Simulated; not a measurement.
# Optical spectrum of MoS3 (model structure), level by level

Settings are changed, step by step, from a base run on MoS3 (model structure). The structure is a model built here, which may or may not match a known phase. It was built so: All O replaced by S and W replaced by Mo in the Pm-3m structure of WO3.

Main program and level: unnamed code; DFT, PBE, plane-wave PAW, default files, scalar-relativistic, independent-particle optical response without local fields.

### Step 1. The starting structure

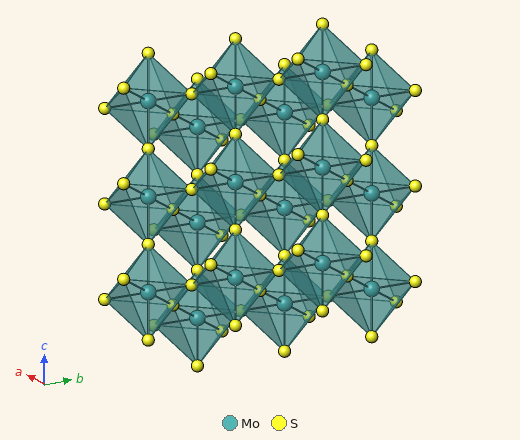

The starting structure, seen from a free direction (molybdenum teal, sulfur yellow). 1×2×2 cells are drawn. Some periodic images of atoms are drawn too.

### Step 2. Relaxation

The structure was built or cut out here, so it is relaxed before any spectrum is computed.

This step: DFT, PBE, plane-wave PAW, default files, scalar-relativistic, relaxation.

Contents of input.yaml:

```yaml
crystal:
  lattice:
    - [4.84339554, 0.0, 0.0]
    - [0.0, 4.84339554, 0.0]
    - [0.0, 0.0, 4.84339554]
  atoms:
    - { symbol: Mo, position: [0.0, 0.0, 0.0] }
    - { symbol: S, position: [0.5, 0.0, 0.0] }
    - { symbol: S, position: [0.0, 0.5, 0.0] }
    - { symbol: S, position: [0.0, 0.0, 0.5] }
kpoints:
  mp_grid: { grid: [5, 5, 5] }
scf:
  occupations: { method: fermi_dirac, width: 0.05 }
hamiltonian:
  xc: pbe
  pseudopotentials: { kind: paw }
output:
  forces: true
  stress: true
relax:
  f_tol: 0.02
  max_steps: 50
  cell: {}
```

The run is started by

```
$ dft run input.yaml --threads 4 --pin off --max-ram 8192MiB --backend cpu --events-out ev --progress --plain --runs-dir out
```

Numbers of over 12 decimals in the logs are rounded to 6 here.

The log of the run:

```text
Engine: dft, aarch64-unknown-linux-gnu
Pseudopotentials: kind: paw
Pseudopotential: Mo, paw, valence charge 14, recommended cutoff 420 eV (normal), Mo.paw
Pseudopotential: S, paw, valence charge 6, recommended cutoff 420 eV (normal), S.paw
Functional definition: PBE
  parameter kappa = 0.804
  parameter beta = 0.066725
  exchange = pbe_x(kappa = kappa, mu = beta*pi^2/3)
[...]
F+E_penalty+E_count = -7662.13628828 eV   max|allowed force component| = 3.410e-30 eV/Å   (the final SCF, on the basis selected at the relaxed cell)
  cell:  # Å, volume = 102.9087 Å³
    - [4.686163, 0, 0]
    - [0, 4.686163, 0]
    - [0.0, 0, 4.686163]
  atoms:
    - { symbol: Mo, position: [0, 0, 0] }
    - { symbol: S, position: [0.5, 0, 0] }
    - { symbol: S, position: [0, 0.500000, 0] }
    - { symbol: S, position: [0, 0, 0.500000] }
[key lines of the parts left out:]
SCF converged after 6 iterations
Free energy (F): -7662.136288 eV
Fermi energy:    5.096784 eV
P = ⅓ Tr σ = -0.0094 GPa (-0.094 kbar)
```

Elapsed: 2.5 s, on 4 threads of Arm Neoverse V1, shared host; peak memory 0.39 GiB; 8.4 s of CPU time.

Step by step:

```csv
step,energy less that of the first step (eV),largest force component (eV/Å),pressure (GPa),volume (Å³)
1,0.0000,0.0000,-6.70,113.62
2,-0.2345,0.0000,1.87,100.76
3,-0.2462,0.0000,-0.33,103.30
4,-0.2466,0.0000,-0.01,102.91
5*,-0.2460,0.0000,-0.01,102.91
```

Relaxation steps marked * repeat the geometry before them on a plane-wave basis chosen anew for their cell, so energy and pressure can jump there.

Forces are held to the 48 operations that the run works with; a distortion that breaks them can't arise in this run.

| conventional cell, symmetrised | before | after | change |
| --- | --- | --- | --- |
| a (Å) | 4.843 | 4.686 | -3.2 % |
| b (Å) | 4.843 | 4.686 | -3.2 % |
| c (Å) | 4.843 | 4.686 | -3.2 % |
| volume (Å³/atom) | 28.40 | 25.73 | -9.4 % |

The relaxation ends with a pressure of -0.01 GPa.

### Step 3. Spectrum

The spectrum is a sum over vertical transitions between filled and empty bands at the fixed density, so many empty bands are needed.

This step: DFT, PBE, plane-wave PAW, default files, scalar-relativistic, independent-particle optical response without local fields.

Contents of input.yaml:

```yaml
crystal:
  lattice:
    - [4.6861627463, 0.0, 0.0]
    - [0.0, 4.6861627463, 0.0]
    - [0.0, 0.0, 4.6861627463]
  atoms:
    - { symbol: Mo, position: [0.0, 0.0, 0.0] }
    - { symbol: S, position: [0.5, 0.0, 0.0] }
    - { symbol: S, position: [0.0, 0.5, 0.0] }
    - { symbol: S, position: [0.0, 0.0, 0.5] }
kpoints:
  mp_grid: { grid: [6, 6, 6] }
scf:
  occupations: { method: fermi_dirac, width: 0.05 }
hamiltonian:
  xc: pbe
  pseudopotentials: { kind: paw }
output:
  optics:
    e_range: [0, 22]
    de: 0.05
    sigma: 0.15
    drude_damping: 0.1
    nscf_kmesh: { grid: [10, 10, 10] }
    bands: { spectra_wanted_up_to: 22 }
```

The log of the run:

```text
[...]
Crystal: 4 atoms, lattice volume = 102.909 Å³
Basis set: ecut = 420 eV, 2007 PW (Γ)
Bands: 20, of which v1, the nominal top of the filled ones, is band 16 counted from 1 (15 counted from 0)
[...]
k-points: 20 of 216
[...]
SCF 1 converged in 8 iterations: F = -7662.134983 eV  dr2 = 7.57e-12
[...]
SCF converged after 8 iterations
Free energy (F): -7662.134983 eV
[...]
Fermi energy:    4.948220 eV
[...]
(head of the table of spectra)
# intraband_term = drude
# n_periodic_directions = 3
# eps1_interband_at_0(xx yy zz xy xz yz) = 84.286640 84.286640 84.286640 0.000000 -0.000000 -0.000000
# eps1_interband_at_0_completed(xx yy zz) = 84.297715 84.297715 84.297715
# k_sum = mesh_cells
# eps2_relative_error = 0.0024
# drude_weight_relative_error = 0.0017
# eps1_interband_at_0_relative_error = 0.0062
# f_sum_interband_n_eff(xx yy zz) = 24.840425 24.840425 24.840425
# f_sum_interband_n_eff_momentum_only(xx yy zz) = 27.966331 27.966331 27.966331
# fermi_ev = 4.921397
# fermi_mp_grid = 10 10 10
# fermi_mp_shift = 0 0 0
# occupation_method = fermi_dirac
# smearing_width_ev = 5e-2
# drude_damping_ev = 1e-1
# drude_plasma_energy_squared_ev2(xx yy zz xy xz yz) = 21.611815 21.611815 21.611815 -0.000000 0.000000 0.000000
# drude_plasma_energy_ev(xx yy zz) = 4.648851 4.648851 4.648851
# f_sum_intraband_n_eff(xx yy zz) = 1.612979 1.612979 1.612979
# f_sum_n_eff(xx yy zz) = 26.453404 26.453404 26.453404 of n_electrons = 32.000000
```

The job ended after 32 s (4 threads; peak memory 1.4 GiB).

Read-outs, printed or worked out from the files:

```
main peak of the optical conductivity above 1 eV, first axis : 1.288 eV
Drude plasma energy, first axis                              : 4.649 eV
bands summed                                                 : 77
spectra valid up to                                          : 33.10 eV
program's estimate of the k-sum error in Im epsilon          : 0.24 %
electrons in the f-sum                                       : 26.45
```

The Im ε, any direction has structure finer than the step of the table below, so its rows give means over 1 eV, whole bins alone (the curve runs from 0.3 to 22 eV). Peaks (eV: height): 1.2: 60.3.

Table of Im ε, any direction by photon energy; means over each step:

```csv
photon energy (eV),"Im ε, any direction"
1,33.3
2,9.46
3,3.61
4,5.46
5,4.10
6,1.77
7,1.40
8,1.67
9,2.88
10,3.37
11,2.69
12,1.94
13,2.70
14,2.61
15,1.99
16,1.19
17,0.613
18,0.411
19,0.272
20,0.236
21,0.197
```

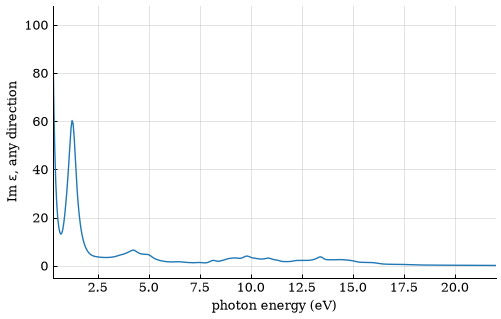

Im ε, any direction, plotted against photon energy.

### Step 4. Sum at the mesh points, 9×9×9

Without k·p interpolation the sum runs over the mesh points alone, as most programs do it; it is cheaper and noisier.

Changes to input.yaml since step 3:

```diff
@@ -23,3 +23,4 @@
     drude_damping: 0.1
-    nscf_kmesh: { grid: [10, 10, 10] }
+    nscf_kmesh: { grid: [9, 9, 9] }
+    kdotp_interpolation: "off"
     bands: { spectra_wanted_up_to: 22 }
```

The log of the run:

```text
[...]
Crystal: 4 atoms, lattice volume = 102.909 Å³
Basis set: ecut = 420 eV, 2007 PW (Γ)
Bands: 20, of which v1, the nominal top of the filled ones, is band 16 counted from 1 (15 counted from 0)
[...]
k-points: 20 of 216
[...]
SCF 1 converged in 8 iterations: F = -7662.134983 eV  dr2 = 7.57e-12
[...]
SCF converged after 8 iterations
Free energy (F): -7662.134983 eV
[...]
Fermi energy:    4.948220 eV
[...]
(head of the table of spectra)
# intraband_term = drude
# n_periodic_directions = 3
[...]
# eps1_interband_at_0_completed(xx yy zz) = 88.956800 88.956800 88.956800
# k_sum = mesh_points (output.optics.kdotp_interpolation: off)
# f_sum_interband_n_eff(xx yy zz) = 24.978151 24.978151 24.978151
# f_sum_interband_n_eff_momentum_only(xx yy zz) = 28.084160 28.084160 28.084160
# fermi_ev = 4.913878
# fermi_mp_grid = 9 9 9
# fermi_mp_shift = 0 0 0
# occupation_method = fermi_dirac
# smearing_width_ev = 5e-2
# intraband_participation_number = 172.248702 of 729 mesh points
# intraband_mesh_spread = 1.068392
# drude_damping_ev = 1e-1
[...]
# drude_plasma_energy_ev(xx yy zz) = 4.241973 4.241973 4.241973
# intraband_mesh_error_estimate(xx yy zz lowest highest) = -0.114306 -0.114306 -0.114306 -0.114306 -0.114306
# f_sum_intraband_n_eff(xx yy zz) = 1.342992 1.342992 1.342992
# f_sum_n_eff(xx yy zz) = 26.321303 26.321303 26.321303 of n_electrons = 32.000000
```

Run time: 7.9 s. Hardware: 4 threads; peak memory 0.53 GiB.

Numbers from this step:

| Quantity | Value |
| --- | --- |
| Drude plasma energy, first axis | 4.242 eV |
| spectra valid up to | 33.59 eV |
| electrons in the f-sum | 26.32 |

The sum runs over mesh points 0.15 Å⁻¹ apart with no interpolation, so peaks are partly noise of the mesh, and the Drude plasma energy, a sum over the Fermi surface, isn't converged.

The Im ε has structure finer than the step of the table below, so its rows give means over 2 eV, whole bins alone (the curve runs from 0.3 to 22 eV). Peaks (eV: height): base run 1.2: 60.3; sum at the mesh points, 9×9×9 1.2: 67.5.

The runs together. The Im ε by photon energy; means over each step:

| photon energy (eV) | base run | sum at the mesh points, 9×9×9 |
| --- | --- | --- |
| 2 | 17.6 | 18.4 |
| 4 | 4.88 | 4.72 |
| 6 | 2.09 | 2.15 |
| 8 | 1.81 | 1.95 |
| 10 | 3.23 | 3.11 |
| 12 | 2.14 | 2.15 |
| 14 | 2.67 | 2.68 |
| 16 | 1.17 | 1.17 |
| 18 | 0.422 | 0.419 |
| 20 | 0.237 | 0.240 |

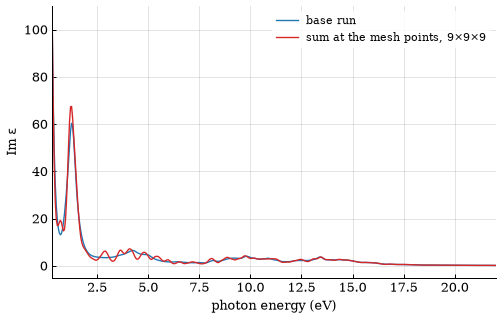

Im ε, plotted against photon energy.

The Drude plasma energy along the first axis goes from 4.65 to 4.24 eV, in 25 % of the base run's time.

### Step 5. Norm-conserving files

The geometry of step 3 again, with the potentials and the cutoff changed.

Another family of potentials for the same physics.

This step: DFT, PBE, plane waves, norm-conserving files, scalar-relativistic, independent-particle optical response without local fields.

Changes to input.yaml since step 4:

```diff
@@ -16,3 +16,3 @@
   xc: pbe
-  pseudopotentials: { kind: paw }
+  pseudopotentials: { kind: nc }
 output:
@@ -23,4 +23,3 @@
     drude_damping: 0.1
-    nscf_kmesh: { grid: [9, 9, 9] }
-    kdotp_interpolation: "off"
+    nscf_kmesh: { grid: [10, 10, 10] }
     bands: { spectra_wanted_up_to: 22 }
```

The cutoff isn't typed and follows the default for these files.

The log of the run:

```text
[...]
Crystal: 4 atoms, lattice volume = 102.909 Å³
Basis set: ecut = 1088.45545 eV, 8385 PW (Γ)
Bands: 20, of which v1, the nominal top of the filled ones, is band 16 counted from 1 (15 counted from 0)
[...]
k-points: 20 of 216
[...]
SCF 1 converged in 10 iterations: F = -2810.036415 eV  dr2 = 7.14e-8
[...]
SCF converged after 10 iterations
Free energy (F): -2810.036415 eV
[...]
Fermi energy:    5.001596 eV
[...]
(head of the table of spectra)
# intraband_term = drude
# n_periodic_directions = 3
[...]
# eps1_interband_at_0_completed(xx yy zz) = 84.199207 84.199207 84.199207
# k_sum = mesh_cells
# eps2_relative_error = 0.0024
# drude_weight_relative_error = 0.0020
# eps1_interband_at_0_relative_error = 0.0066
# f_sum_interband_n_eff(xx yy zz) = 25.154818 25.154818 25.154818
# f_sum_interband_n_eff_momentum_only(xx yy zz) = 30.710608 30.710608 30.710608
# fermi_ev = 4.974734
# fermi_mp_grid = 10 10 10
# fermi_mp_shift = 0 0 0
# occupation_method = fermi_dirac
# smearing_width_ev = 5e-2
# drude_damping_ev = 1e-1
[...]
# drude_plasma_energy_ev(xx yy zz) = 4.649844 4.649844 4.649844
# f_sum_intraband_n_eff(xx yy zz) = 1.613668 1.613668 1.613668
# f_sum_n_eff(xx yy zz) = 26.768486 26.768486 26.768486 of n_electrons = 32.000000
```

It took 83 s on 4 threads; peak memory 2.3 GiB.

Read-outs, printed or worked out from the files:

| Property | Result |
| --- | --- |
| main peak of the optical conductivity above 1 eV, first axis | 1.290 eV |
| Drude plasma energy, first axis | 4.650 eV |
| bands summed | 79 |
| spectra valid up to | 33.97 eV |
| electrons in the f-sum | 26.77 |

The Im ε has structure finer than the step of the table below, so its rows give means over 2 eV, whole bins alone (the curve runs from 0.3 to 22 eV). Peaks (eV: height): base run 1.2: 60.3; norm-conserving files 1.2: 60.1.

The runs together. Table of Im ε by photon energy; means over each step:

```
photon energy (eV)  base run  norm-conserving files
                 2      17.6                   17.6
                 4      4.88                   4.88
                 6      2.09                   2.09
                 8      1.81                   1.80
                10      3.23                   3.24
                12      2.14                   2.16
                14      2.67                   2.70
                16      1.17                   1.19
                18     0.422                  0.433
                20     0.237                  0.242
```

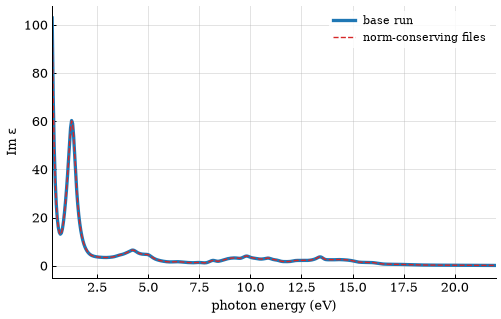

Im ε, plotted against photon energy.

The conductivity's main peak above 1 eV stays at 1.29 eV and the Drude plasma energy along the first axis stays at 4.65 eV, at 2.6 times the base run's time.

### Step 6. All-electron LAPW

The same functional with all electrons and no frozen core.

This step: DFT, PBE, all-electron LAPW, scalar-relativistic, independent-particle optical response without local fields.

Changes to input.yaml since step 5:

```diff
@@ -16,3 +16,3 @@
   xc: pbe
-  pseudopotentials: { kind: nc }
+  pseudopotentials: { kind: all_electron, lapw: {} }
 output:
```

The log of the run:

```text
[...]
Crystal: 4 atoms, lattice volume = 102.909 Å³
Basis set: ecut = 324.369308 eV, 1357 PW (Γ), exchange–correlation at level 2
Bands: 45, of which v1, the nominal top of the filled ones, is band 37 counted from 1 (36 counted from 0)
[...]
k-points: 20 of 216
[...]
SCF 1 converged in 12 iterations: F = -142765.797532 eV  dr2 = 4.69e-12
[...]
SCF converged after 12 iterations
Free energy (F): -142765.797532 eV
[...]
Fermi energy:    5.799622 eV
[...]
(head of the table of spectra)
# intraband_term = drude
# n_periodic_directions = 3
[...]
# f_sum_interband_n_eff(xx yy zz) = 29.128015 29.128015 29.128015
# fermi_ev = 5.790554
# fermi_mp_grid = 10 10 10
# fermi_mp_shift = 0 0 0
# occupation_method = fermi_dirac
# smearing_width_ev = 5e-2
# intraband_participation_number = 430.621695 of 1000 mesh points
# intraband_mesh_spread = 0.639728
# drude_damping_ev = 1e-1
[...]
# drude_plasma_energy_ev(xx yy zz) = 2.878177 2.878177 2.878177
[...]
# f_sum_intraband_n_eff(xx yy zz) = 0.618262 0.618262 0.618262
# f_sum_n_eff(xx yy zz) = 29.746591 29.746591 29.746591 of n_electrons = 74.000000
# n_bands = 99
# n_bands_set_by = photon_energy
# valid_up_to_ev = 33.820815
```

Wall time 52 s (4 threads); peak memory 0.95 GiB; 3.4 min of CPU time.

This step gave:

- Drude plasma energy, first axis: 2.878 eV
- bands summed: 99
- spectra valid up to: 33.82 eV
- electrons in the f-sum: 29.75

The sum runs over mesh points 0.13 Å⁻¹ apart with no interpolation, so peaks are partly noise of the mesh, and the Drude plasma energy, a sum over the Fermi surface, isn't converged.

The Im ε has structure finer than the step of the table below, so its rows give means over 2 eV, whole bins alone (the curve runs from 0.3 to 22 eV). Peaks (eV: height): base run 1.2: 60.3; all-electron LAPW 1.2: 66.2.

The runs together. Table of Im ε by photon energy; means over each step:

```csv
photon energy (eV),base run,all-electron LAPW
2,17.6,18.8
4,4.88,4.64
6,2.09,2.15
8,1.81,1.87
10,3.23,3.24
12,2.14,2.14
14,2.67,2.67
16,1.17,1.16
18,0.422,0.419
20,0.237,0.236
```

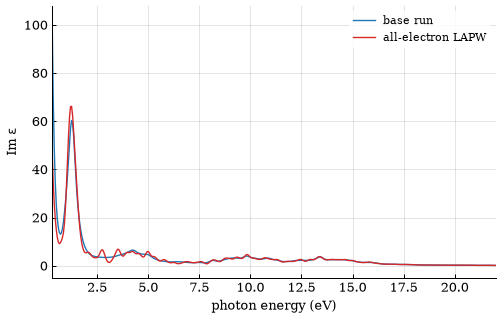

Im ε against photon energy.

The Drude plasma energy along the first axis goes from 4.65 to 2.88 eV, at 1.6 times the base run's time. Part of this change is the error of a sum at mesh points without interpolation, not the method.

### Step 7. Runs side by side

Times are for 4 threads of Arm Neoverse V1, shared host. Results by setting:

```
no.                                              run  Drude plasma energy, first axis (eV)   time  memory (GiB)
  1                                         spectrum                                 4.649   32 s           1.4
  2  sum at the mesh points, 9×9×9 (k not converged)                                 4.242  7.9 s          0.53
  3                            norm-conserving files                                 4.650   83 s           2.3
  4              all-electron LAPW (k not converged)                                 2.878   52 s          0.95
```

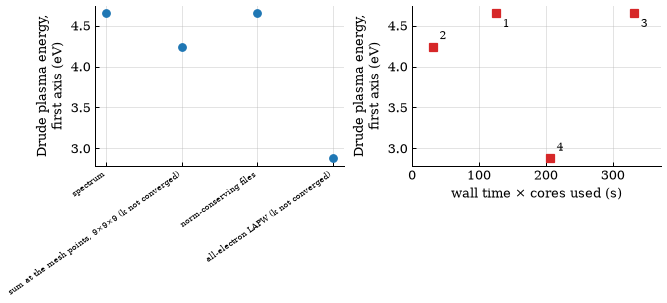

The series as plots; the last panel sets the first result against cost, with the runs numbered as in the table.

### Step 8. Summary of results

| Property | Result |
| --- | --- |
| main peak of the optical conductivity above 1 eV, first axis | 1.29 eV |
| Drude plasma energy, first axis | 4.65 eV |

The Drude plasma energy along the first axis moves most in “all-electron LAPW” (-38 %, partly through the sum over k) and “sum at the mesh points, 9×9×9” (-9 %). It changes by under 1 % in “norm-conserving files”. Along x the bare Drude plasma energy is 4.6 eV; Re ε first rises through zero at 0.79 eV, far lower, because interband transitions screen the carriers. Im ε is 15 there, so the loss peak at that energy is weak. Across the runs of step 7 the Drude plasma energy, first axis runs from 2.88 eV (all-electron LAPW (k not converged)) to 4.65 eV (norm-conserving files), while the wall time spans a factor of 11. In the base run ε includes the program's bounded estimate of what the bands above those summed add. The carriers' damping of 0.1 eV is typed, not computed; at 0.8 eV the carriers give 27 % of Im ε along the first axis; the rest comes from the sum over bands, which at low energy also holds close bands and the noise of the mesh. The run has no spin polarisation; magnetic order or correlation, untested here, could change the spectrum. The Fermi-Dirac width of 0.05 eV acts as an electron temperature of 580 K in the carriers' term.

[Logs are printed without paths, hosts, clocks, repeated set-up lines and the standing remarks that a program may print on its own settings, such as how far it seeks lower states.]

[Hosts, paths, dates, database ids (printed as entryN), source tags and the programs' standing remarks are cut or masked in the printed files.]
